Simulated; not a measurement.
# Band structure of PtSe₂

A single layer of PtSe₂ with a hexagonal cell, 2.6 Å from its lowest to its highest nuclei, a = 3.701 Å in the plane. The bands below were calculated with the PBE functional (a plane-wave cutoff of 420 eV and 8 × 8 × 1 k-points). Zero is the top of the valence band.

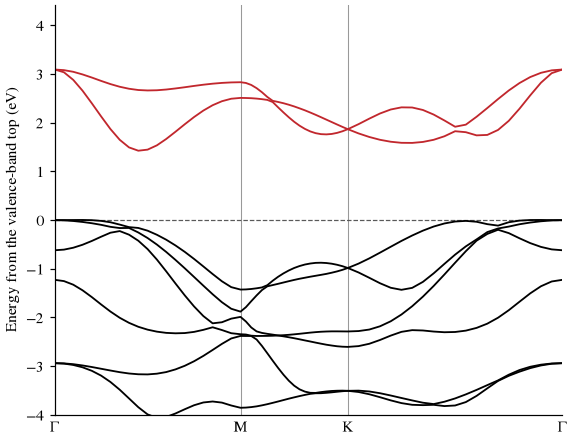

On the lines shown, the highest filled state is between Γ and M (about 15 % of the way from Γ), the lowest empty one between Γ and M (about 45 % of the way from Γ). The gap between them is 1.42 eV and indirect; the smallest vertical gap is 1.59 eV, between Γ and M (about 45 % of the way from Γ). Gaps from PBE tend to fall short of measured ones, often by a third or more. Spin–orbit coupling is left out.

| point | highest filled (eV) | lowest empty (eV) | difference (eV) |
| --- | --- | --- | --- |
| Γ | 0.00 | 3.09 | 3.09 |
| M | −1.43 | 2.51 | 3.93 |
| K | −0.99 | 1.86 | 2.85 |

Run time: 52 s on 4 threads of Intel Xeon at 2.70GHz, shared host (SCF, optical response and bands, PBE, PtSe2, 3 atoms, k-mesh 8×8×1, cutoff 420 eV, dense mesh 18×18×1).
